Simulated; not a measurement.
# ε₂ of SiC: LDA, PBE and r²SCAN compared

Moissanite (SiC), space group P6₃mc (No. 186); a = 3.076 Å and c = 5.048 Å. The same cell was run with LDA, PBE and r²SCAN on 12 × 12 × 6 k-points, for independent particles. The plot shows ε₂ for a field across the optic axis.

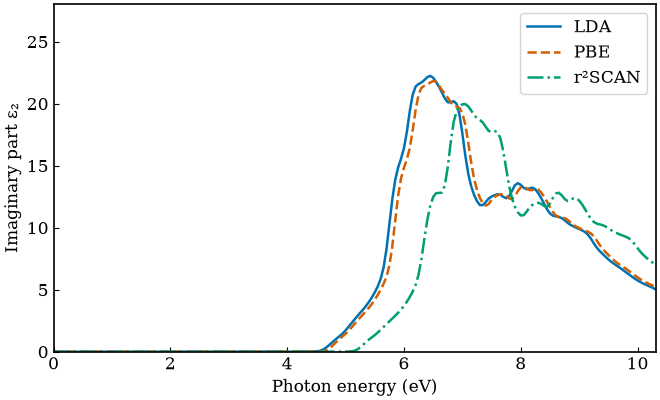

| functional | smallest vertical gap (eV) | ε∞, field across the optic axis | one peak of ε₂ (eV) |
| --- | --- | --- | --- |
| LDA | 3.98 | 7.23 | 6.4 |
| PBE | 4.08 | 7.11 | 6.5 |
| r²SCAN | 4.58 | 6.46 | 7.0 |

r²SCAN opens the widest vertical gap, 4.58 eV, 0.60 eV more than LDA, and has the lowest ε∞. Moved up by 0.70 eV, the curve of LDA stays within 13 % of the tallest peak from that of r²SCAN. Small bumps can be left over from the k-mesh. The attraction between electron and hole is left out; it would move strength to lower energies. Local fields are left out. With LDA the smallest gap of all, 2.47 eV on the mesh, is indirect; the weak absorption that sets in there needs phonons and is missing here. All of these functionals as a rule give too small a gap.

SiC occurs in many stackings of the same layers; this is one of them.

Values given without a source come from calculations.

Measured cost of the runs behind these results (SCF and optical response, SiC, 4 atoms, k-mesh 8×8×5, dense mesh 12×12×6), all on 4 threads of Arm Neoverse V1, shared host:

| level | cutoff | wall time |
| --- | --- | --- |
| PBE | 420 eV | 21 s |
| r2SCAN | 500 eV | 28 s |
| LDA | 420 eV | 21 s |
